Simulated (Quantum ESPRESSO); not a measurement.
# Lattice vibrations of HfN along high-symmetry lines

HfN, cubic, space group Fm3̄m (No. 225); a = 4.544 Å. The plot shows phonons computed with PBE in Quantum ESPRESSO by density-functional perturbation theory on 3 × 3 × 3 wavevectors (a plane-wave cutoff of 1143 eV and 9 × 9 × 9 k-points). Acoustic and optical branches have colours of their own.

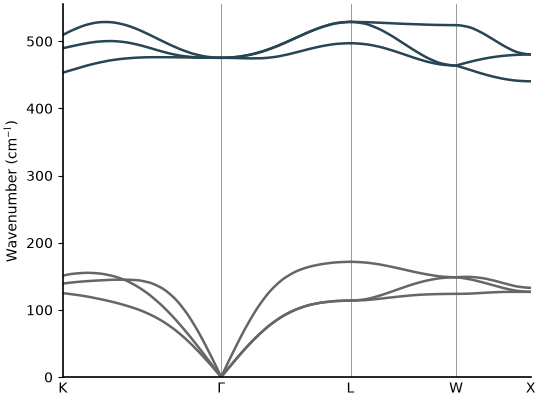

Six branches are drawn, three for each of the two atoms of the primitive cell. The top of the dispersion is 529 cm⁻¹, reached at L. A gap from 172 to 440 cm⁻¹ parts the acoustic from the optical branches on these lines. Next to Γ, towards K, the slopes of the three acoustic branches are 3.5, 4.0 and 6.2 km/s; these are the speeds of sound in that direction.

Wall times in the study that this comes from, which may hold more runs than are used here (PBE, HfN, 2 atoms, k-mesh 9×9×9, cutoff 1142.9 eV), all on 8 MPI ranks of Arm Neoverse V2, shared host:

| program | run | q-mesh | wall time |
| --- | --- | --- | --- |
| Quantum ESPRESSO's pw.x | SCF | – | 3.7 s |
| Quantum ESPRESSO's ph.x | phonons by linear response | 3×3×3 | 5.5 min |
| Quantum ESPRESSO's epw.x | Wannier functions and couplings on the coarse meshes | 3×3×3 | 10 min |

Each time is that of one step. Some steps read the files of earlier runs, which need not all be listed here.

[This study's Quantum ESPRESSO runs used version 7.5.]
